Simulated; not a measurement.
# The substitutional impurity Mg_Zn in ZnS (F-43m) at charge 0

One charge state (0) of a substitutional impurity in ZnS (F-43m), run in a cell of 54 host atoms with 1 Zn taken out and 1 Mg put in.

Method: plane-wave PAW DFT, r2SCAN; relaxation and single points of a defect supercell.

**1. The structure**

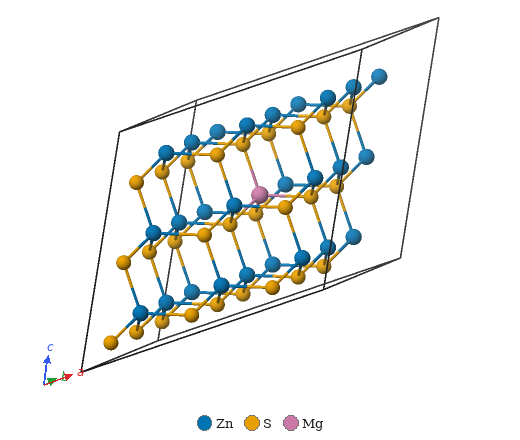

The cell as given, slightly off an axis (zinc blue, sulfur orange, magnesium pink).

The cell holds 54 atoms: 26 Zn, 27 S and 1 Mg. Its edges and angles: a = 11.435 Å, b = 11.435 Å, c = 11.435 Å, α = 60.0°, β = 60.0°, γ = 60.0°. It derives from ZnS (space group F-43m). Nearest the centre at fractional (0.667, 0.333, 0.667): Mg47 at 0.00 Å, S22 at 2.33 Å, S40 at 2.33 Å, S24 at 2.33 Å, S28 at 2.33 Å, Zn43 at 3.81 Å, Zn35 at 3.81 Å, Zn11 at 3.81 Å.

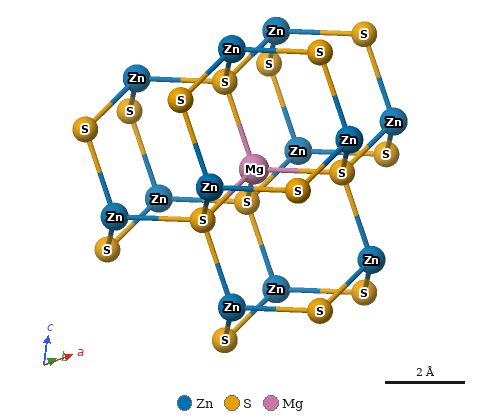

The atoms within 5 Å of the centre.

The host's dielectric constants go in as inputs: 6.09 for the electrons alone, 9.21 with the ions, computed on the host (DFPT, PBEsol, on the r2SCAN cell), and a cell off the functional's own equilibrium shifts the ionic part.

The cell's shortest repeat is 11.4 Å.

**2. Relaxing the atoms, r2SCAN**

Random displacements of about 0.05 Å break the site symmetry at the start, so that the relaxation can reach a distorted minimum if there is one. Forces are taken at one point at (¼, ¼, ¼).

File q0.relax/input.yaml:

```yaml
crystal:
  lattice:
    - [0.0, 8.08548368, 8.08548368]
    - [8.08548368, 0.0, 8.08548368]
    - [8.08548368, 8.08548368, 0.0]
  atoms:
    - { symbol: Zn, position: [0.0, 0.0, 0.0] }
    - { symbol: S, position: [0.25, 0.25, 0.25] }
    - { symbol: Zn, position: [0.0, 0.0, 0.33333333] }
    - { symbol: S, position: [0.25, 0.25, 0.58333333] }
    - { symbol: Zn, position: [0.0, 0.0, 0.66666667] }
    - { symbol: S, position: [0.25, 0.25, 0.91666667] }
    - { symbol: Zn, position: [0.0, 0.33333333, 0.0] }
    - { symbol: S, position: [0.25, 0.58333333, 0.25] }
    - { symbol: Zn, position: [0.0, 0.33333333, 0.33333333] }
    - { symbol: S, position: [0.25, 0.58333333, 0.58333333] }
    - { symbol: Zn, position: [0.0, 0.33333333, 0.66666667] }
    - { symbol: S, position: [0.25, 0.58333333, 0.91666667] }
    - { symbol: Zn, position: [0.0, 0.66666667, 0.0] }
    - { symbol: S, position: [0.25, 0.91666667, 0.25] }
    - { symbol: Zn, position: [0.0, 0.66666667, 0.33333333] }
    - { symbol: S, position: [0.25, 0.91666667, 0.58333333] }
    - { symbol: Zn, position: [0.0, 0.66666667, 0.66666667] }
    - { symbol: S, position: [0.25, 0.91666667, 0.91666667] }
    - { symbol: Zn, position: [0.33333333, 0.0, 0.0] }
    - { symbol: S, position: [0.58333333, 0.25, 0.25] }
    - { symbol: Zn, position: [0.33333333, 0.0, 0.33333333] }
    - { symbol: S, position: [0.58333333, 0.25, 0.58333333] }
    - { symbol: Zn, position: [0.33333333, 0.0, 0.66666667] }
    - { symbol: S, position: [0.58333333, 0.25, 0.91666667] }
    - { symbol: Zn, position: [0.33333333, 0.33333333, 0.0] }
    - { symbol: S, position: [0.58333333, 0.58333333, 0.25] }
    - { symbol: Zn, position: [0.33333333, 0.33333333, 0.33333333] }
    - { symbol: S, position: [0.58333333, 0.58333333, 0.58333333] }
    - { symbol: Zn, position: [0.33333333, 0.33333333, 0.66666667] }
    - { symbol: S, position: [0.58333333, 0.58333333, 0.91666667] }
    - { symbol: Zn, position: [0.33333333, 0.66666667, 0.0] }
    - { symbol: S, position: [0.58333333, 0.91666667, 0.25] }
    - { symbol: Zn, position: [0.33333333, 0.66666667, 0.33333333] }
    - { symbol: S, position: [0.58333333, 0.91666667, 0.58333333] }
    - { symbol: Zn, position: [0.33333333, 0.66666667, 0.66666667] }
    - { symbol: S, position: [0.58333333, 0.91666667, 0.91666667] }
    - { symbol: Zn, position: [0.66666667, 0.0, 0.0] }
    - { symbol: S, position: [0.91666667, 0.25, 0.25] }
    - { symbol: Zn, position: [0.66666667, 0.0, 0.33333333] }
    - { symbol: S, position: [0.91666667, 0.25, 0.58333333] }
    - { symbol: Zn, position: [0.66666667, 0.0, 0.66666667] }
    - { symbol: S, position: [0.91666667, 0.25, 0.91666667] }
    - { symbol: Zn, position: [0.66666667, 0.33333333, 0.0] }
    - { symbol: S, position: [0.91666667, 0.58333333, 0.25] }
    - { symbol: Zn, position: [0.66666667, 0.33333333, 0.33333333] }
    - { symbol: S, position: [0.91666667, 0.58333333, 0.58333333] }
    - { symbol: Mg, position: [0.66666667, 0.33333333, 0.66666667] }
    - { symbol: S, position: [0.91666667, 0.58333333, 0.91666667] }
    - { symbol: Zn, position: [0.66666667, 0.66666667, 0.0] }
    - { symbol: S, position: [0.91666667, 0.91666667, 0.25] }
    - { symbol: Zn, position: [0.66666667, 0.66666667, 0.33333333] }
    - { symbol: S, position: [0.91666667, 0.91666667, 0.58333333] }
    - { symbol: Zn, position: [0.66666667, 0.66666667, 0.66666667] }
    - { symbol: S, position: [0.91666667, 0.91666667, 0.91666667] }
  host:
    repeats: [3, 3, 3]
    atoms:
      - { symbol: Zn, position: [0.0, 0.0, 0.0] }
      - { symbol: S, position: [0.75, 0.75, 0.75] }
basis:
  ecutwfc: 500
  xc_grid: 2
hamiltonian:
  xc: r2scan
  pseudopotentials: { kind: paw, paw: { folder: soft_1 } }
kpoints:
  mp_grid: { grid: [1, 1, 1], shift: [0.25, 0.25, 0.25] }
scf:
  occupations: { method: fixed }
  max_iter: 80
output:
  forces: true
  charged_corrections:
    epsilon: 6.09
    static_epsilon: 9.21
    defect_position: [0.666667, 0.333333, 0.666667]
relax:
  f_tol: 0.02
  max_steps: 80
  random_displacement: { amplitude: 0.05, seed: 6233 }
checkpoint:
  write: "../q0.relax.run"
  compress: false
  write_wavefunctions: true
  write_every: 100000
```

Launch:

```
$ dft run input.yaml --threads 4 --pin off --max-ram 15073MiB --backend cpu --events-out ev --progress --plain --runs-dir out
```

Numbers of over 12 decimals in the logs are rounded to 6 here.

The log of the run:

```text
[... repeated set-up lines and file paths are left out, and long positions are rounded to six places ...]
Engine: dft, aarch64-unknown-linux-gnu
Pseudopotentials: kind: paw
Pseudopotential: Zn, paw, valence charge 12, recommended cutoff 500 eV (meta_gga), soft_1/Zn.paw
Pseudopotential: S, paw, valence charge 6, recommended cutoff 500 eV (meta_gga), soft_1/S.paw
Pseudopotential: Mg, paw, valence charge 10, recommended cutoff 500 eV (meta_gga), soft_1/Mg.paw
Functional definition: r2SCAN
  parameter k0 = 0.174
  parameter k1 = 0.065
  parameter a1 = 4.9479
  exchange = r2scan_x(k0 = k0, k1 = k1, a1 = a1)
  correlation = r2scan_c
Crystal: 54 atoms, lattice volume = 1057.178 Å³
Basis set: ecut = 500 eV, 26813 PW (Γ), exchange–correlation on 180×180×180 points (8 copies of the dense FFT grid, shifted against one another)
Bands: 296, of which v1, the nominal top of the filled ones, is band 242 counted from 1 (241 counted from 0)
Symmetry: 1 space group operations
k-points: 1
Non-local potential: Zn, projectors of the file, l = 0: 2, l = 1: 2, l = 2: 3, l = 3: 1
Non-local potential: S, projectors of the file, l = 0: 2, l = 1: 2, l = 2: 1
Non-local potential: Mg, projectors of the file, l = 0: 3, l = 1: 2, l = 2: 1
PAW form: soft (Blöchl's): semilocal exchange-correlation on the pseudo side does not see the compensation charge
PAW frozen core: Zn, regenerated for the run's functional (the file was generated under x = pbe(κ = 0.804, μ = 0.219515), c = pbe(β = 0.066725))
PAW frozen core: S, regenerated for the run's functional (the file was generated under x = pbe(κ = 0.804, μ = 0.219515), c = pbe(β = 0.066725))
PAW frozen core: Mg, regenerated for the run's functional (the file was generated under x = pbe(κ = 0.804, μ = 0.219515), c = pbe(β = 0.066725))
PAW one-centre angular grid: Zn, 590 points (default); XC on 160 Gauss nodes
PAW one-centre angular grid: S, 302 points (default); XC on 160 Gauss nodes
PAW one-centre angular grid: Mg, 302 points (default); XC on 224 Gauss nodes
Initial density: superposition of atomic densities (chi_scale 0.1, normalization cell, long waves kept (reshape's long-wave potential 0.05 eV rms))
Initial wavefunctions: pseudopotential atomic-orbital guess
Functional: x = r2scan, c = r2scan; τ floored in thin density (d = 2e-4 eV/Å³)
SCF iter   1: F=—  HF=-112903.459461 eV  |F-HF|=—  |Δ(HF+E_count)|=         —  Δρ=5.35e-2  dr2=1.73e1  dr2_τ=4.48e-1  ethr=3.10e-3  ⟨swp⟩=5.0  Hψ=1080  notcnv=0  defer=48
preconditioner: auto → Resta (q_TF=auto, 2.395 Å⁻¹)  ε∞=5.4  [insulator: Δε(μ)=3.294 eV  Ē_g=11.928 eV  n_scr=258 (ndim 8)  ℏωp=24.9 eV  f_vac=0.000  ε∞_Penn≈5.4]
SCF iter   2: F=—  HF=-112901.719804 eV  |F-HF|=—  |Δ(HF+E_count)|=    1.74e0  Δρ=1.91e-2  dr2=3.36e0  dr2_τ=4.42e-2  ethr=3.10e-3  ⟨swp⟩=2.0  Hψ=538  notcnv=0  defer=51
SCF iter   3: F=—  HF=-112901.917576 eV  |F-HF|=—  |Δ(HF+E_count)|=   1.98e-1  Δρ=1.33e-2  dr2=1.24e0  dr2_τ=1.42e-2  ethr=6.94e-4  ⟨swp⟩=2.0  Hψ=489  notcnv=0  defer=52
SCF iter   4: F=—  HF=-112901.821866 eV  |F-HF|=—  |Δ(HF+E_count)|=   9.57e-2  Δρ=3.70e-3  dr2=9.64e-2  dr2_τ=1.18e-3  ethr=2.56e-4  ⟨swp⟩=2.0  Hψ=538  notcnv=0  defer=52
SCF iter   5: F=—  HF=-112901.843480 eV  |F-HF|=—  |Δ(HF+E_count)|=   2.16e-2  Δρ=7.46e-4  dr2=4.27e-3  dr2_τ=3.27e-4  ethr=1.99e-5  ⟨swp⟩=3.0  Hψ=460  notcnv=0  defer=52
SCF iter   6: F=—  HF=-112901.845257 eV  |F-HF|=—  |Δ(HF+E_count)|=   1.78e-3  Δρ=4.28e-4  dr2=1.22e-3  dr2_τ=1.59e-5  ethr=8.83e-7  ⟨swp⟩=2.0  Hψ=540  notcnv=0  defer=52
SCF iter   7: F=—  HF=-112901.845467 eV  |F-HF|=—  |Δ(HF+E_count)|=   2.10e-4  Δρ=2.56e-4  dr2=4.56e-4  dr2_τ=5.01e-6  ethr=2.52e-7  ⟨swp⟩=2.0  Hψ=457  notcnv=0  defer=52
SCF iter   8: F=—  HF=-112901.845402 eV  |F-HF|=—  |Δ(HF+E_count)|=   6.46e-5  Δρ=6.64e-5  dr2=2.08e-5  dr2_τ=4.99e-7  ethr=9.43e-8  ⟨swp⟩=2.0  Hψ=457  notcnv=0  defer=52
SCF iter   9: F=-112901.845424 eV  HF=-112901.845424 eV  |F-HF|=3.24e-7  |Δ(HF+E_count)|=   2.16e-5  Δρ=2.01e-5  dr2=2.03e-6  dr2_τ=4.60e-8  ethr=2.07e-9  ⟨swp⟩=5.0  Hψ=1106  notcnv=0
SCF 1 converged in 9 iterations: F = -112901.845424 eV  dr2 = 2.03e-6
  greatest PAW one-centre occupation: 1.000 electrons in one spin orbital (limit 2), on the Mg atom at site 46 (counted from 0), in its partial waves of l = 0
relax step   1: F+E_penalty+E_count = -112901.84542394 eV  Δ(F+E_penalty+E_count) = +0.000e0 eV  max|allowed force component| = 1.043e0 eV/Å  Δτ_max = 0.0000 Å  (9 SCF iters, dr2 threshold 1.00e-5 eV, accepted)
[... the SCF cycles and remarks between the steps are left out from here to the last step ...]
relax step   2: F+E_penalty+E_count = -112902.35961665 eV  Δ(F+E_penalty+E_count) = -5.142e-1 eV  max|allowed force component| = 4.474e-1 eV/Å  Δτ_max = 0.0763 Å  (6 SCF iters, dr2 threshold 6.80e-5 eV, accepted)
relax step   3: F+E_penalty+E_count = -112902.54301601 eV  Δ(F+E_penalty+E_count) = -1.834e-1 eV  max|allowed force component| = 2.679e-2 eV/Å  Δτ_max = 0.0596 Å  (6 SCF iters, dr2 threshold 1.25e-5 eV, accepted)
relax step   4: F+E_penalty+E_count = -112902.53875590 eV  Δ(F+E_penalty+E_count) = +4.260e-3 eV  max|allowed force component| = 6.089e-2 eV/Å  Δτ_max = 0.0205 Å  (7 SCF iters, rejected (line search))
SCF iter   1: F=—  HF=-112902.535352 eV  |F-HF|=—  |Δ(HF+E_count)|=         —  Δρ=6.83e-4  dr2=2.88e-3  dr2_τ=9.92e-3  ethr=5.24e-6  ⟨swp⟩=6.0  Hψ=753  notcnv=0  defer=52
SCF iter   2: F=—  HF=-112902.543266 eV  |F-HF|=—  |Δ(HF+E_count)|=   7.91e-3  Δρ=3.44e-4  dr2=5.69e-4  dr2_τ=2.40e-5  ethr=5.95e-7  ⟨swp⟩=3.0  Hψ=569  notcnv=0  defer=52
SCF iter   3: F=—  HF=-112902.543375 eV  |F-HF|=—  |Δ(HF+E_count)|=   1.09e-4  Δρ=8.97e-5  dr2=5.07e-5  dr2_τ=2.54e-6  ethr=1.18e-7  ⟨swp⟩=2.0  Hψ=475  notcnv=0  defer=50
SCF iter   4: F=—  HF=-112902.544044 eV  |F-HF|=—  |Δ(HF+E_count)|=   6.70e-4  Δρ=2.76e-5  dr2=5.97e-6  dr2_τ=7.84e-8  ethr=1.05e-8  ⟨swp⟩=2.0  Hψ=490  notcnv=0  defer=48
SCF iter   5: F=—  HF=-112902.544045 eV  |F-HF|=—  |Δ(HF+E_count)|=   5.27e-7  Δρ=1.62e-5  dr2=2.02e-6  dr2_τ=3.02e-8  ethr=1.23e-9  ⟨swp⟩=2.0  Hψ=459  notcnv=0  defer=48
SCF iter   6: F=—  HF=-112902.544045 eV  |F-HF|=—  |Δ(HF+E_count)|=   1.82e-8  Δρ=5.26e-6  dr2=2.78e-7  dr2_τ=2.60e-9  ethr=4.18e-10  ⟨swp⟩=2.0  Hψ=461  notcnv=0  defer=48
SCF iter   7: F=-112902.544045 eV  HF=-112902.544045 eV  |F-HF|=8.91e-9  |Δ(HF+E_count)|=   3.13e-8  Δρ=1.31e-6  dr2=1.84e-8  dr2_τ=2.13e-10  ethr=2.07e-11  ⟨swp⟩=5.0  Hψ=1147  notcnv=0
SCF 5 converged in 7 iterations: F = -112902.544045 eV  dr2 = 1.84e-8
relax step   5: F+E_penalty+E_count = -112902.54404499 eV  Δ(F+E_penalty+E_count) = -1.029e-3 eV  max|allowed force component| = 6.871e-3 eV/Å  Δτ_max = 0.0066 Å  (7 SCF iters, accepted)
NSCF: frozen V_eff on 1 k-points
the band table was solved once a step of the walk had ended and its energy, with any forces and stress, was formed, with the checks that follow a solve (1305 applications of the Hamiltonian). They found nothing against the state; [...]
iter 1 solved again at ethr=3.81e-12 eV; its pass at ethr=3.10e-3 eV (dr2=1.84e-8 eV) is discarded
SCF iter   1: F=—  HF=-112902.544045 eV  |F-HF|=—  |Δ(HF+E_count)|=         —  Δρ=1.31e-6  dr2=1.84e-8  dr2_τ=2.12e-10  ethr=3.81e-12  ⟨swp⟩=2.0  Hψ=1063  notcnv=0
SCF iter   2: F=-112902.544045 eV  HF=-112902.544045 eV  |F-HF|=6.40e-10  |Δ(HF+E_count)|=   1.53e-9  Δρ=6.78e-7  dr2=7.35e-9  dr2_τ=7.32e-11  ethr=3.81e-12  ⟨swp⟩=3.0  Hψ=753  notcnv=0
SCF 6 converged in 2 iterations: F = -112902.544045 eV  dr2 = 7.35e-9
NSCF: frozen V_eff on 1 k-points
the band table was solved once a step of the walk had ended and its energy, with any forces and stress, was formed, with the checks that follow a solve (907 applications of the Hamiltonian). They found nothing against the state; [...]
SCF converged after 2 iterations
Free energy (F): -112902.544045 eV
Harris-Foulkes:  -112902.544045 eV  (|F-HF|=6.40e-10)
Internal energy: -112902.544045 eV  (E = F + TS)
E sigma→0 (E₀):  -112902.544045 eV
Fermi energy:    5.522346 eV
--- Per-component energies (eV) ---
  E_band       = -399.890729
  E_kinetic    = 6738.629145
  E_local      = -61005.971963  (includes V_loc(G=0)·N_el)
  E_nonlocal   = 22611.808099
  E_hartree    = 23267.425886
  E_xc         = -4116.332594
  E_vxc        = -3783.492435  (∫ρ·V_xc dr)
  E_paw        = -66791.371885  (= ΣΔE_a)
  E_vpaw       = -11679.443944  (= ΣTr[D̂ρ^β])
  E_aug_tail   = 0.001761  (compensation charges beyond the density's cutoff)
  E_vtau       = 183.725153  (kinetic-family band-sum trace: ∫τ·v_τ [+ j·A + Jᵃ·Aᵃ] dr)
  E_ewald      = -33598.994546
  E_core_change = -7.737948  (= ΣΔE_core)
  E_smearing   = -0.000000  (= −TS)
  E_closure    = 0.000000  (closes the sum)
  Σ components = -112902.544045   (vs F -112902.544045, Δ=0.00e0)
--- Forces (eV/Å), atoms counted from 1 ---
  atom   1  Zn    -0.00083010    -0.00222479    -0.00046231
  atom   2  S     -0.00180353    -0.00105678    -0.00429080
  [... 8 atoms left out ...]
  atom  11  Zn     0.00251545     0.00202989    -0.00279252
  [... 10 atoms left out ...]
  atom  22  S      0.00111180     0.00025656    -0.00051441
  [... 1 atom left out ...]
  atom  24  S     -0.00095816     0.00046625    -0.00032228
  atom  25  Zn    -0.00417450     0.00207728    -0.00181364
  [... 2 atoms left out ...]
  atom  28  S     -0.00084218     0.00252656    -0.00348613
  [... 6 atoms left out ...]
  atom  35  Zn     0.00114866    -0.00044467    -0.00009540
  [... 4 atoms left out ...]
  atom  40  S     -0.00404551    -0.00253262    -0.00103000
  [... 2 atoms left out ...]
  atom  43  Zn     0.00286003    -0.00198277    -0.00030821
  [... 3 atoms left out ...]
  atom  47  Mg     0.00134380    -0.00005871     0.00141327
  [... 5 atoms left out ...]
  atom  53  Zn     0.00054090     0.00326409     0.00137413
  [... 1 atom left out ...]
  max |Σ_I F_I| component: 8.24e-4 eV/Å
--- Band table (eV) ---
  k-point 0: bands = ["-71.7162", "-36.8218", "-36.8194", "-36.8193", [... 288 left out ...] "12.8273", "12.8689", "12.8691", "12.9854"]
--- Relaxed structure (5 steps of the walk, 4 accepted, 0 SCFs on fresh bases) ---
  F+E_penalty+E_count = -112902.54404499 eV   max|allowed force component| = 6.871e-3 eV/Å
  atoms:
    - { symbol: Zn, position: [-0.000211, -0.000238, -3.6909188722891625e-5] }
    - { symbol: S, position: [0.250311, 0.249957, 0.250589] }
    [... 8 atoms left out ...]
    - { symbol: Zn, position: [0.001694, 0.333036, 0.666505] }
    [... 10 atoms left out ...]
    - { symbol: S, position: [0.581000, 0.247639, 0.581165] }
    [... 1 atom left out ...]
    - { symbol: S, position: [0.580530, 0.247177, 0.925279] }
    - { symbol: Zn, position: [0.331528, 0.333111, 0.001702] }
    [... 2 atoms left out ...]
    - { symbol: S, position: [0.580572, 0.591745, 0.580742] }
    [... 6 atoms left out ...]
    - { symbol: Zn, position: [0.331619, 0.668027, 0.666635] }
    [... 4 atoms left out ...]
    - { symbol: S, position: [0.925155, 0.247214, 0.580735] }
    [... 2 atoms left out ...]
    - { symbol: Zn, position: [0.666465, 0.332956, 0.001701] }
    [... 3 atoms left out ...]
    - { symbol: Mg, position: [0.667058, 0.333605, 0.667176] }
    [... 5 atoms left out ...]
    - { symbol: Zn, position: [0.666381, 0.668124, 0.666669] }
    [... 1 atom left out ...]
```

Wall time 2.8 min (4 threads of Arm Neoverse V1, shared host); peak memory 2.9 GiB.

Relaxation path:

| step | energy less that of the first step (eV) | largest force component (eV/Å) |
| --- | --- | --- |
| 1 | 0.0000 | 1.0433 |
| 2 | -0.5142 | 0.4474 |
| 3 | -0.6976 | 0.0268 |
| 4 | -0.6933 | 0.0609 |
| 5 | -0.6986 | 0.0069 |

Relaxation step 4 was tried and not accepted.

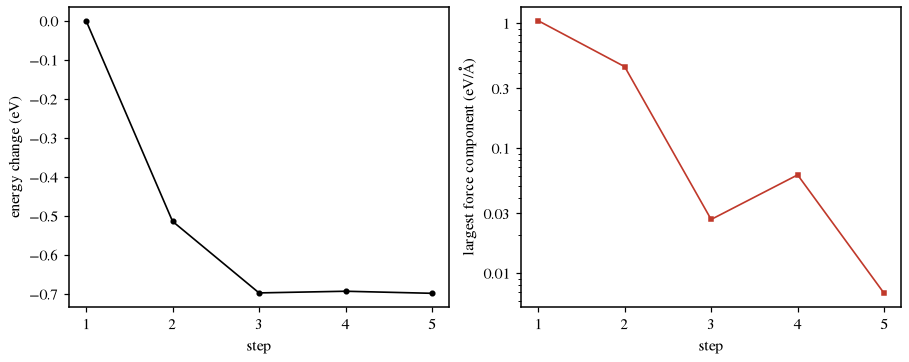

Energy and largest force along the relaxation.

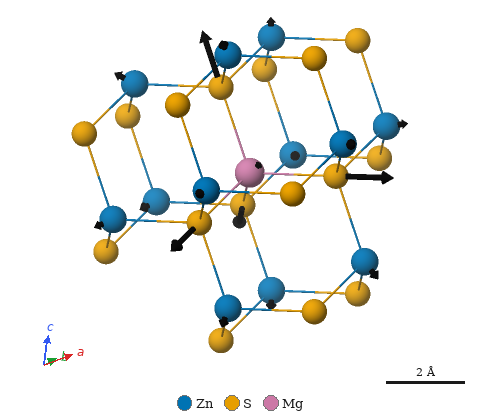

Displacements in the relaxation from the typed sites near the centre, exaggerated; the longest in the cell stands for 0.08 Å.

The atoms that moved most (Å, from the sites as typed, ahead of the random displacement):

| atom | dx | dy | dz | length |
| --- | --- | --- | --- | --- |
| S40 | -0.045 | 0.046 | 0.047 | 0.079 |
| S28 | 0.046 | -0.045 | 0.046 | 0.079 |
| S24 | 0.046 | 0.046 | -0.045 | 0.079 |
| S22 | -0.038 | -0.038 | -0.037 | 0.065 |
| Zn9 | -0.016 | -0.004 | 0.010 | 0.019 |
| Zn5 | -0.017 | 0.009 | -0.002 | 0.019 |
| Zn25 | 0.011 | -0.002 | -0.016 | 0.019 |
| Zn37 | -0.003 | 0.010 | -0.016 | 0.019 |

The largest force component ends at 0.0069 eV/Å, within the tolerance of 0.02 eV/Å. The energy fell by 0.70 eV, counted from the randomly displaced start.

Neighbours of Mg47 at the end:

| atom | distance (Å) |
| --- | --- |
| S22 | 2.409 |
| S40 | 2.410 |
| S24 | 2.410 |
| S28 | 2.410 |
| Zn43 | 3.818 |
| Zn53 | 3.818 |
| Zn11 | 3.819 |
| Zn9 | 3.829 |
| Zn51 | 3.829 |
| Zn5 | 3.830 |
| Zn37 | 3.830 |
| Zn35 | 3.830 |
| Zn25 | 3.831 |
| Zn29 | 3.836 |
| Zn41 | 3.836 |
| Zn45 | 3.837 |

(Part 1 of 2 ends here.)

[Logs are printed without paths, hosts, clocks, repeated set-up lines and the standing remarks that a program may print on its own settings, such as how far it seeks lower states.]

[Hosts, paths, dates, database ids (printed as entryN), source tags and the programs' standing remarks are cut or masked in the printed files.]

[A defect's name tells the site on which it was built; relaxed atoms can leave that site.]

[For some hosts the program warned that the k-mesh of the response run may be too coarse for force constants and the static dielectric constant; such warnings are not shown here.]
